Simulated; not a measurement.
# Run report: CH₆ClFGe, single-point calculation

The run: single-point calculation of CH₆ClFGe. Method and program: RKS PBE0-D4/def2-TZVPP.

The geometry is the reactant side of a reaction. The reaction was set up to form Ge1–F7 and Cl2–H6 and to break Ge1–Cl2 and H6–F7 (atoms counted from 1 in the order of the input); sticks are drawn by distance alone. The geometry comes from this level: PBE0-D4/def2-TZVP.

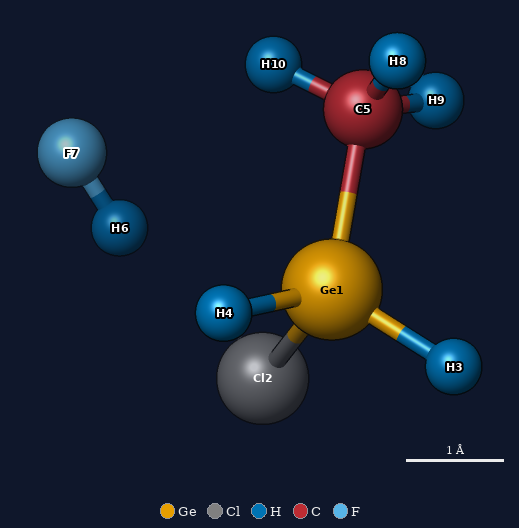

**Figure 1.** The structure (ball-and-stick view, seen at a tilt; atoms are numbered from 1 in the order of the input). Sticks mark near contacts. Bond lengths as drawn: Cl–Ge 2.19 Å, C–Ge 1.93 Å, C–H 1.09 Å, F–H 0.93 Å and Ge–H 1.53 Å.

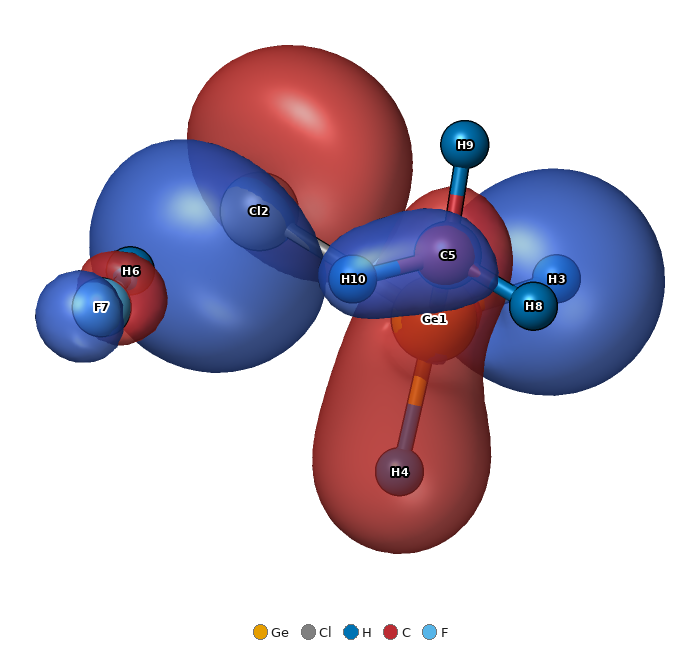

**Figure 2.** One frontier orbital at ±0.08 Å⁻³ᐟ² (red and blue are the two phases), seen from the side. The HOMO−1, at −9.17 eV.

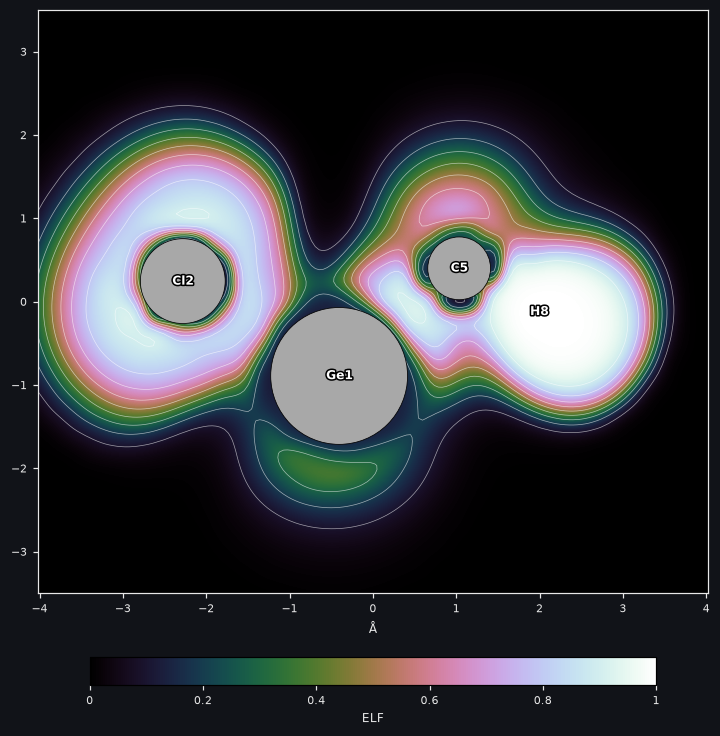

**Figure 3.** ELF on the plane of atoms Ge1, C5 and H8. Grey discs, where drawn, cover atomic cores. The section cuts through Ge, Cl, C and H sites. C–Ge (1.93 Å): the ELF peaks at about 0.90 in the valence shell of C, 0.7 Å from its nucleus, and is about 0.70 at the midpoint. Ge–Cl (2.19 Å): the ELF peaks at about 0.85 in the valence shell of Cl, 0.9 Å from its nucleus, and is about 0.70 at the midpoint.

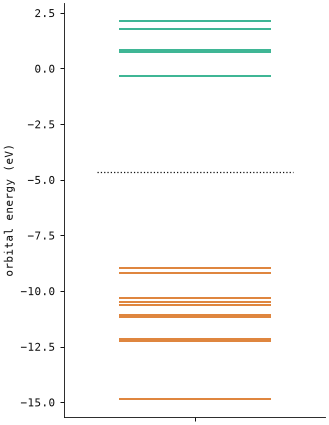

**Figure 4.** Orbital energies near the frontier; the dotted line parts filled from empty levels, and levels within 0.02 eV of each other stand side by side. Highest filled −8.99 eV, lowest empty −0.33 eV, 8.66 eV apart.

The input that produced these results follows, with the program's output.

### The input
```yaml
crystal:
  periodic: [false, false, false]
  atoms:
    - {symbol: Ge, position_ang: [-1.066624, -0.268480, -0.290510]}
    - {symbol: Cl, position_ang: [0.143167, -0.720755, -2.064470]}
    - {symbol: H, position_ang: [-2.116496, -1.386757, -0.259830]}
    - {symbol: H, position_ang: [-1.702717, 1.094405, -0.586832]}
    - {symbol: C, position_ang: [0.135982, -0.267193, 1.224314]}
    - {symbol: H, position_ang: [1.547233, 0.833063, -1.517631]}
    - {symbol: F, position_ang: [1.972959, 1.512929, -1.039839]}
    - {symbol: H, position_ang: [-0.423020, -0.041900, 2.134582]}
    - {symbol: H, position_ang: [0.604710, -1.245808, 1.326633]}
    - {symbol: H, position_ang: [0.904806, 0.490494, 1.073481]}
basis:
  gaussian: {orbitals: def2-TZVPP}
hamiltonian: {xc: pbe0, dispersion: d4}
output: {orbitals: {seedname: orbitals}}
```

Launched with:
```bash
dft run in.yaml --threads 8 --pin off --events-out ev --progress --plain --max-ram 19148MiB
```

### The program's output
```
Functional definition: PBE0
  name "PBE0"
  cite "Adamo & Barone, J. Chem. Phys. 110, 6158 (1999) doi:10.1063/1.478522"
  cite "Perdew, Burke & Ernzerhof, Phys. Rev. Lett. 77, 3865 (1996) doi:10.1103/PhysRevLett.77.3865"
  parent pbe
  parameter a = 0.25
  parameter kappa = 0.804
  parameter beta = 0.06672455060314922
  exchange = (1 - a)*pbe_x(kappa = kappa, mu = beta*pi^2/3) + a*exact_x
  correlation = pbe_c(beta = beta)
1416 factors; their error is unknown
mean field evaluation 1: about -72874.3559 eV, gradient 5.9e1 eV
mean field evaluation 2: about -72870.4633 eV, gradient 7.3e1 eV
mean field evaluation 4: about -72880.7735 eV, gradient 2.8e0 eV
mean field evaluation 8: about -72880.7889 eV, gradient 2.2e-2 eV
mean field evaluation 16: about -72881.0990 eV, gradient 3.1e-5 eV
mean field -72881.09904569 eV, -2678.3309893458 hartree, gradient 3.1e-5 eV, S^2 0.000000; 0 other end points of the search recorded, 0 dependent functions left out
reference -72881.09907541 eV, -2678.3309904381 hartree; 35, 35 occupied and 201, 201 virtual orbitals, 1416 factors
Total energy: -72881.25712013 eV, -2678.3367984746 hartree
```

### Key numbers

- outcome: converged
- total energy: −72881.2571 eV
- mean-field energy: −72881.0991 eV
- dispersion energy: −0.1580 eV
- SCF solution under orbital rotations: stable
- HOMO: −8.99 eV
- LUMO: −0.33 eV
- hardware: 8 threads of Arm Neoverse V1, 23 GiB of memory available, shared host
- wall time: 1.8 s (CPU time 13 s)
- peak memory: 0.66 GiB
